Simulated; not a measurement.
## Run report: GaSi₂NH₇F, molecular dynamics (part 1 of 3)

The run: molecular dynamics of GaSi₂NH₇F. Method and program: RKS PBE-d4/6-31G*.

The geometry comes from this level: PBE0-D4/def2-TZVP.

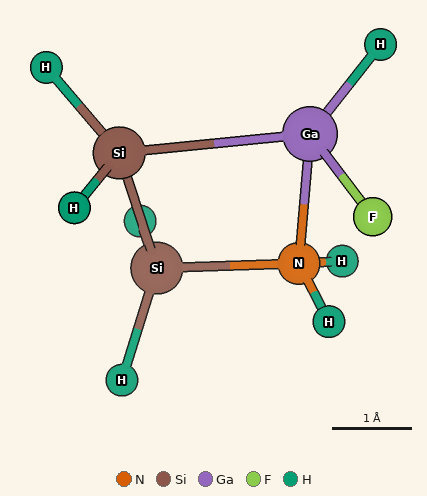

Fig. 1: The input geometry (ball-and-stick view, seen at a tilt). Sticks mark near contacts.

### Results in brief

```tsv
quantity	value
outcome	finished
mean temperature over the second half	164 K
trajectory	50 steps, 50 fs
ensemble	nvt_nose_hoover
temperature in the input	300 K
time step	1 fs
potential energy (last step)	−72427.0938 eV
mean-field energy (last step)	−72426.7572 eV
dispersion energy (last step)	−0.3366 eV
SCF solution under orbital rotations (last step)	stable
largest force (length of the vector) (last step)	1.933 eV/Å
dipole moment (last step)	3.83 D
hardware	4 threads of Arm Neoverse V2, 23 GiB of memory available, shared host
wall time	72 s (CPU time 4.5 min)
peak memory	0.6 GiB
```

### Remarks

So short a trajectory is not equilibrated. The temperature stays far from the 300 K of the thermostat over the second half: the run isn't equilibrated.

### The input
```yaml
crystal:
  periodic: [false, false, false]
  atoms:
    - {symbol: N, position_ang: [-0.711523, 0.847005, -0.736203]}
    - {symbol: Si, position_ang: [-1.167449, -0.798947, -0.121043]}
    - {symbol: Si, position_ang: [0.896126, -1.234926, 0.886016]}
    - {symbol: Ga, position_ang: [1.163986, 1.117901, 0.318958]}
    - {symbol: F, position_ang: [2.063503, 1.283201, -1.222837]}
    - {symbol: H, position_ang: [-1.425975, 1.562319, -0.667189]}
    - {symbol: H, position_ang: [-0.353228, 0.858589, -1.687956]}
    - {symbol: H, position_ang: [-1.720018, -1.604288, -1.243808]}
    - {symbol: H, position_ang: [-2.260047, -0.519118, 0.848987]}
    - {symbol: H, position_ang: [1.702733, -2.231272, 0.132578]}
    - {symbol: H, position_ang: [0.724179, -1.689995, 2.291874]}
    - {symbol: H, position_ang: [1.087713, 2.409543, 1.200612]}
basis:
  gaussian: {orbitals: "6-31G*"}
hamiltonian: {xc: {name: PBE}, dispersion: d4}
md: {timestep: 1 fs, n_steps: 50, ensemble: nvt_nose_hoover, temperature: 300, initial_velocities: maxwell_boltzmann, seed: 599}
```

Launch command:
```bash
dft run in.yaml --threads 4 --pin off --events-out ev --progress --plain --max-ram 10444MiB
```

### Output
```
Functional definition: PBE
  name "PBE"
  cite "Perdew, Burke & Ernzerhof, Phys. Rev. Lett. 77, 3865 (1996) doi:10.1103/PhysRevLett.77.3865"
  parent pbe
  parameter kappa = 0.804
  parameter beta = 0.06672455060314922
  exchange = pbe_x(kappa = kappa, mu = beta*pi^2/3)
  correlation = pbe_c(beta = beta)
1424 factors; their error is unknown
mean field evaluation 1: about -72418.3437 eV, gradient 7.0e1 eV
mean field evaluation 2: about -72380.3117 eV, gradient 1.6e2 eV
mean field evaluation 4: about -72426.7605 eV, gradient 1.4e1 eV
mean field evaluation 8: about -72427.0773 eV, gradient 3.0e-1 eV
mean field evaluation 16: about -72426.9851 eV, gradient 7.8e-4 eV
mean field -72426.98506333 eV, -2661.6426083035 hartree, gradient 1.5e-5 eV, S^2 0.000000; 0 other end points of the search recorded, 0 dependent functions left out
the calculation of the forces begins
reference -72426.98512218 eV, -2661.6426104662 hartree; 41, 41 occupied and 76, 76 virtual orbitals, 1424 factors
md step     0: t =     0.00 fs  T =   300.0 K  F+E_penalty+E_count = -72427.32656598 eV  E_kin = 0.387780 eV  conserved = -72426.93878598 eV  (29 SCF iters)
these checks for a lower state are left out or cut short: starts, cluster_reference, orbital_swaps, neighbouring_geometries, increment
1424 factors; their error is unknown
mean field -72426.94008498 eV, -2661.6409553796 hartree, gradient 2.7e-5 eV, S^2 0.000000; 0 other end points of the search recorded, 0 dependent functions left out
the calculation of the forces begins
reference -72426.94014385 eV, -2661.6409575431 hartree; 41, 41 occupied and 76, 76 virtual orbitals, 1424 factors
md step     1: t =     1.00 fs  T =   268.1 K  F+E_penalty+E_count = -72427.28225833 eV  E_kin = 0.346537 eV  conserved = -72426.93572176 eV  (28 SCF iters, 3 dispersion substeps)
[... from here on the SCF iterations and repeated set-up lines of each step are left out, up to the last step ...]
md step     2: t =     2.00 fs  T =   230.9 K  F+E_penalty+E_count = -72427.23227676 eV  E_kin = 0.298508 eV  conserved = -72426.93377746 eV  (29 SCF iters, 3 dispersion substeps)
md step     3: t =     3.00 fs  T =   208.9 K  F+E_penalty+E_count = -72427.20498998 eV  E_kin = 0.269984 eV  conserved = -72426.93503378 eV  (30 SCF iters, 3 dispersion substeps)
md step     4: t =     4.00 fs  T =   193.5 K  F+E_penalty+E_count = -72427.18577458 eV  E_kin = 0.250164 eV  conserved = -72426.93567163 eV  (30 SCF iters, 3 dispersion substeps)
md step     5: t =     5.00 fs  T =   177.7 K  F+E_penalty+E_count = -72427.16463282 eV  E_kin = 0.229756 eV  conserved = -72426.93498616 eV  (30 SCF iters, 3 dispersion substeps)
md step     6: t =     6.00 fs  T =   167.1 K  F+E_penalty+E_count = -72427.15031930 eV  E_kin = 0.215956 eV  conserved = -72426.93453568 eV  (30 SCF iters, 3 dispersion substeps)
md step     7: t =     7.00 fs  T =   165.7 K  F+E_penalty+E_count = -72427.14897614 eV  E_kin = 0.214134 eV  conserved = -72426.93509357 eV  (30 SCF iters, 3 dispersion substeps)
md step     8: t =     8.00 fs  T =   166.3 K  F+E_penalty+E_count = -72427.15111740 eV  E_kin = 0.214989 eV  conserved = -72426.93647840 eV  (30 SCF iters, 3 dispersion substeps)
md step     9: t =     9.00 fs  T =   154.6 K  F+E_penalty+E_count = -72427.13623794 eV  E_kin = 0.199797 eV  conserved = -72426.93690521 eV  (30 SCF iters, 3 dispersion substeps)
md step    10: t =    10.00 fs  T =   129.5 K  F+E_penalty+E_count = -72427.10118647 eV  E_kin = 0.167334 eV  conserved = -72426.93443540 eV  (30 SCF iters, 3 dispersion substeps)
md step    11: t =    11.00 fs  T =   116.4 K  F+E_penalty+E_count = -72427.08241718 eV  E_kin = 0.150508 eV  conserved = -72426.93261246 eV  (30 SCF iters, 3 dispersion substeps)
md step    12: t =    12.00 fs  T =   131.7 K  F+E_penalty+E_count = -72427.10448934 eV  E_kin = 0.170287 eV  conserved = -72426.93504778 eV  (30 SCF iters, 3 dispersion substeps)
md step    13: t =    13.00 fs  T =   153.5 K  F+E_penalty+E_count = -72427.13449407 eV  E_kin = 0.198435 eV  conserved = -72426.93708800 eV  (30 SCF iters, 3 dispersion substeps)
md step    14: t =    14.00 fs  T =   159.3 K  F+E_penalty+E_count = -72427.14105344 eV  E_kin = 0.205941 eV  conserved = -72426.93636294 eV  (30 SCF iters, 3 dispersion substeps)
md step    15: t =    15.00 fs  T =   153.6 K  F+E_penalty+E_count = -72427.13208843 eV  E_kin = 0.198592 eV  conserved = -72426.93498843 eV  (30 SCF iters, 3 dispersion substeps)
md step    16: t =    16.00 fs  T =   151.5 K  F+E_penalty+E_count = -72427.12842113 eV  E_kin = 0.195772 eV  conserved = -72426.93439602 eV  (30 SCF iters, 3 dispersion substeps)
md step    17: t =    17.00 fs  T =   160.0 K  F+E_penalty+E_count = -72427.13963160 eV  E_kin = 0.206756 eV  conserved = -72426.93490213 eV  (30 SCF iters, 3 dispersion substeps)
md step    18: t =    18.00 fs  T =   173.5 K  F+E_penalty+E_count = -72427.15795827 eV  E_kin = 0.224250 eV  conserved = -72426.93605593 eV  (28 SCF iters, 3 dispersion substeps)
md step    19: t =    19.00 fs  T =   181.6 K  F+E_penalty+E_count = -72427.16794140 eV  E_kin = 0.234760 eV  conserved = -72426.93588989 eV  (30 SCF iters, 3 dispersion substeps)
md step    20: t =    20.00 fs  T =   188.3 K  F+E_penalty+E_count = -72427.17446773 eV  E_kin = 0.243372 eV  conserved = -72426.93420046 eV  (28 SCF iters, 3 dispersion substeps)
md step    21: t =    21.00 fs  T =   207.0 K  F+E_penalty+E_count = -72427.19936412 eV  E_kin = 0.267512 eV  conserved = -72426.93539961 eV  (31 SCF iters, 3 dispersion substeps)
md step    22: t =    22.00 fs  T =   224.6 K  F+E_penalty+E_count = -72427.22455905 eV  E_kin = 0.290311 eV  conserved = -72426.93829732 eV  (29 SCF iters, 3 dispersion substeps)
md step    23: t =    23.00 fs  T =   213.2 K  F+E_penalty+E_count = -72427.20877475 eV  E_kin = 0.275550 eV  conserved = -72426.93779884 eV  (30 SCF iters, 3 dispersion substeps)
md step    24: t =    24.00 fs  T =   175.1 K  F+E_penalty+E_count = -72427.15619884 eV  E_kin = 0.226288 eV  conserved = -72426.93496622 eV  (30 SCF iters, 3 dispersion substeps)
md step    25: t =    25.00 fs  T =   139.3 K  F+E_penalty+E_count = -72427.10752687 eV  E_kin = 0.180031 eV  conserved = -72426.93295847 eV  (29 SCF iters, 3 dispersion substeps)
md step    26: t =    26.00 fs  T =   128.5 K  F+E_penalty+E_count = -72427.09338318 eV  E_kin = 0.166052 eV  conserved = -72426.93315999 eV  (30 SCF iters, 3 dispersion substeps)
md step    27: t =    27.00 fs  T =   140.5 K  F+E_penalty+E_count = -72427.11065829 eV  E_kin = 0.181664 eV  conserved = -72426.93521185 eV  (30 SCF iters, 3 dispersion substeps)
md step    28: t =    28.00 fs  T =   154.0 K  F+E_penalty+E_count = -72427.12911264 eV  E_kin = 0.199031 eV  conserved = -72426.93674575 eV  (30 SCF iters, 3 dispersion substeps)
md step    29: t =    29.00 fs  T =   155.1 K  F+E_penalty+E_count = -72427.12858215 eV  E_kin = 0.200512 eV  conserved = -72426.93522325 eV  (30 SCF iters, 3 dispersion substeps)
md step    30: t =    30.00 fs  T =   158.1 K  F+E_penalty+E_count = -72427.13059054 eV  E_kin = 0.204317 eV  conserved = -72426.93394341 eV  (30 SCF iters, 3 dispersion substeps)
md step    31: t =    31.00 fs  T =   172.5 K  F+E_penalty+E_count = -72427.15121448 eV  E_kin = 0.223020 eV  conserved = -72426.93643202 eV  (30 SCF iters, 3 dispersion substeps)
md step    32: t =    32.00 fs  T =   177.4 K  F+E_penalty+E_count = -72427.15793266 eV  E_kin = 0.229299 eV  conserved = -72426.93749243 eV  (29 SCF iters, 3 dispersion substeps)
md step    33: t =    33.00 fs  T =   161.8 K  F+E_penalty+E_count = -72427.13483459 eV  E_kin = 0.209180 eV  conserved = -72426.93513501 eV  (30 SCF iters, 3 dispersion substeps)
md step    34: t =    34.00 fs  T =   147.7 K  F+E_penalty+E_count = -72427.11389283 eV  E_kin = 0.190981 eV  conserved = -72426.93297940 eV  (31 SCF iters, 3 dispersion substeps)
md step    35: t =    35.00 fs  T =   158.1 K  F+E_penalty+E_count = -72427.12703268 eV  E_kin = 0.204390 eV  conserved = -72426.93331260 eV  (30 SCF iters, 3 dispersion substeps)
md step    36: t =    36.00 fs  T =   189.7 K  F+E_penalty+E_count = -72427.16956078 eV  E_kin = 0.245238 eV  conserved = -72426.93570129 eV  (30 SCF iters, 3 dispersion substeps)
md step    37: t =    37.00 fs  T =   215.9 K  F+E_penalty+E_count = -72427.20491747 eV  E_kin = 0.279020 eV  conserved = -72426.93812244 eV  (29 SCF iters, 3 dispersion substeps)
md step    38: t =    38.00 fs  T =   211.4 K  F+E_penalty+E_count = -72427.19774820 eV  E_kin = 0.273310 eV  conserved = -72426.93757375 eV  (30 SCF iters, 3 dispersion substeps)
md step    39: t =    39.00 fs  T =   184.6 K  F+E_penalty+E_count = -72427.15848409 eV  E_kin = 0.238640 eV  conserved = -72426.93384191 eV  (30 SCF iters, 3 dispersion substeps)
md step    40: t =    40.00 fs  T =   171.2 K  F+E_penalty+E_count = -72427.13951520 eV  E_kin = 0.221265 eV  conserved = -72426.93304269 eV  (29 SCF iters, 3 dispersion substeps)
md step    41: t =    41.00 fs  T =   179.5 K  F+E_penalty+E_count = -72427.15243485 eV  E_kin = 0.232059 eV  conserved = -72426.93597314 eV  (29 SCF iters, 3 dispersion substeps)
md step    42: t =    42.00 fs  T =   183.5 K  F+E_penalty+E_count = -72427.15740615 eV  E_kin = 0.237252 eV  conserved = -72426.93660583 eV  (30 SCF iters, 3 dispersion substeps)
md step    43: t =    43.00 fs  T =   173.8 K  F+E_penalty+E_count = -72427.14215469 eV  E_kin = 0.224616 eV  conserved = -72426.93485170 eV  (30 SCF iters, 3 dispersion substeps)
md step    44: t =    44.00 fs  T =   166.0 K  F+E_penalty+E_count = -72427.13019997 eV  E_kin = 0.214553 eV  conserved = -72426.93380016 eV  (30 SCF iters, 3 dispersion substeps)
md step    45: t =    45.00 fs  T =   171.3 K  F+E_penalty+E_count = -72427.13720671 eV  E_kin = 0.221463 eV  conserved = -72426.93475261 eV  (30 SCF iters, 3 dispersion substeps)
md step    46: t =    46.00 fs  T =   179.4 K  F+E_penalty+E_count = -72427.14893106 eV  E_kin = 0.231892 eV  conserved = -72426.93696100 eV  (29 SCF iters, 3 dispersion substeps)
md step    47: t =    47.00 fs  T =   167.7 K  F+E_penalty+E_count = -72427.13354000 eV  E_kin = 0.216716 eV  conserved = -72426.93766941 eV  (30 SCF iters, 3 dispersion substeps)
md step    48: t =    48.00 fs  T =   133.5 K  F+E_penalty+E_count = -72427.08504539 eV  E_kin = 0.172597 eV  conserved = -72426.93411459 eV  (30 SCF iters, 3 dispersion substeps)
md step    49: t =    49.00 fs  T =   114.9 K  F+E_penalty+E_count = -72427.05693036 eV  E_kin = 0.148475 eV  conserved = -72426.93081898 eV  (29 SCF iters, 3 dispersion substeps)
these checks for a lower state are left out or cut short: starts, cluster_reference, orbital_swaps, neighbouring_geometries, increment
1424 factors; their error is unknown
mean field -72426.75715204 eV, -2661.6342327183 hartree, gradient 1.1e-5 eV, S^2 0.000000; 0 other end points of the search recorded, 0 dependent functions left out
the calculation of the forces begins
reference -72426.75721146 eV, -2661.6342349018 hartree; 41, 41 occupied and 76, 76 virtual orbitals, 1424 factors
1424 factors; their error is unknown
mean field evaluation 416: about -72380.0872 eV, gradient 1.6e2 eV
mean field -72426.75715204 eV, -2661.6342327183 hartree, gradient 1.1e-5 eV, S^2 0.000000; 1 other end points of the search recorded, 0 dependent functions left out
the calculation of the forces begins
reference -72426.75721146 eV, -2661.6342349018 hartree; 41, 41 occupied and 76, 76 virtual orbitals, 1424 factors
md step    50: t =    50.00 fs  T =   141.4 K  F+E_penalty+E_count = -72427.09377022 eV  E_kin = 0.182756 eV  conserved = -72426.93411929 eV  (29 SCF iters, 3 dispersion substeps)
```

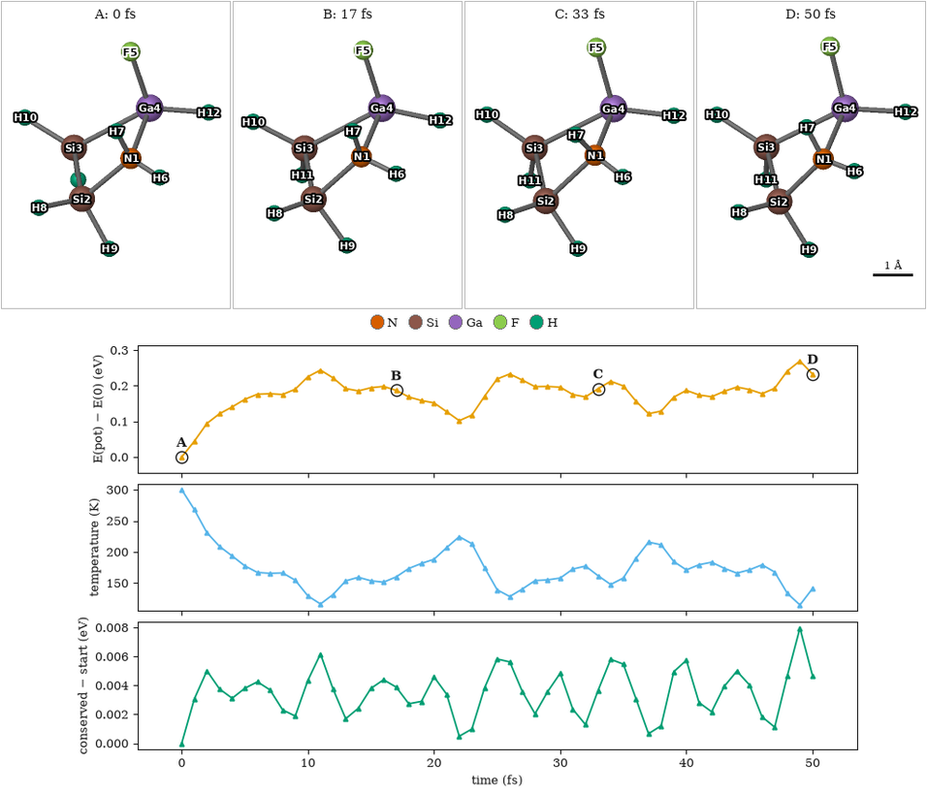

Fig. 2: Frames of the molecular dynamics (ball-and-stick, seen at a tilt) above the curves, on which the letters mark them. The trajectory kept here has 51 frames over 50 fs. The temperature starts at 300 K, ranges from 115 to 300 K and averages 164 K over the second half. The potential energy ends 0.233 eV above its first value. The conserved quantity stays within 0.008 eV. After an unweighted best fit of the last frame on the first, the root-mean-square displacement is 0.14 Å.

```
Total energy: -72427.09382963 eV, -2661.6466053916 hartree
Atom 0 at    -0.756474     0.791490    -0.805619 Å, force     1.703067    -0.706582     0.581844 eV/Å
Atom 1 at    -1.214836    -0.784010    -0.017808 Å, force     0.510283    -0.155661     0.166292 eV/Å
Atom 2 at     0.914644    -1.299649     0.851094 Å, force     0.133287     0.559057    -1.145004 eV/Å
Atom 3 at     1.133305     1.130277     0.278765 Å, force     0.439493    -0.094358     0.670091 eV/Å
Atom 4 at     2.238149     1.360912    -1.125469 Å, force    -0.260589    -0.072894    -0.134966 eV/Å
Atom 5 at    -1.323329     1.603978    -0.797001 Å, force    -1.010461     1.153564    -0.222146 eV/Å
Atom 6 at    -0.198949     0.711204    -1.661708 Å, force    -0.391308     0.041586    -0.437980 eV/Å
Atom 7 at    -1.823126    -1.539636    -1.104620 Å, force    -0.537417    -0.593118    -0.482642 eV/Å
Atom 8 at    -2.217188    -0.463037     1.042439 Å, force    -0.082452     0.141654     0.002392 eV/Å
Atom 9 at     1.738856    -2.278060     0.015836 Å, force    -0.315694     0.245787     0.167128 eV/Å
Atom 10 at     0.729114    -1.847123     2.180552 Å, force    -0.006242    -0.320361     0.965592 eV/Å
Atom 11 at     1.109472     2.436348     1.205821 Å, force    -0.181968    -0.198674    -0.130601 eV/Å
Dipole moment:    -0.788715    -0.096535    -0.057868 e Å
```

### Trajectory as extended XYZ (Å, eV, eV/Å), 38 of the 51 frames kept, from step=0 to step=50
```
12
Properties=species:S:1:pos:R:3:forces:R:3 step=0 time_fs=0.0 energy=-72427.32657 temperature=300.0
N    -0.7115    0.8470   -0.7362    0.1038   0.0765   0.1558
Si   -1.1674   -0.7989   -0.1210    0.0743  -0.4588   0.1965
Si    0.8961   -1.2349    0.8860   -0.0141   0.1802  -0.0100
Ga    1.1640    1.1179    0.3190    0.0742  -0.0807   0.1151
F     2.0635    1.2832   -1.2228    0.1381   0.0502  -0.1968
H    -1.4260    1.5623   -0.6672   -0.3788   0.4366   0.0506
H    -0.3532    0.8586   -1.6880    0.2236   0.0100  -0.4855
H    -1.7200   -1.6043   -1.2438   -0.1257  -0.1425  -0.1992
H    -2.2600   -0.5191    0.8490   -0.1922   0.0541   0.1465
H     1.7027   -2.2313    0.1326    0.1319  -0.1845  -0.1257
H     0.7242   -1.6900    2.2919   -0.0270  -0.1128   0.2415
H     1.0877    2.4095    1.2006   -0.0079   0.1717   0.1113
```
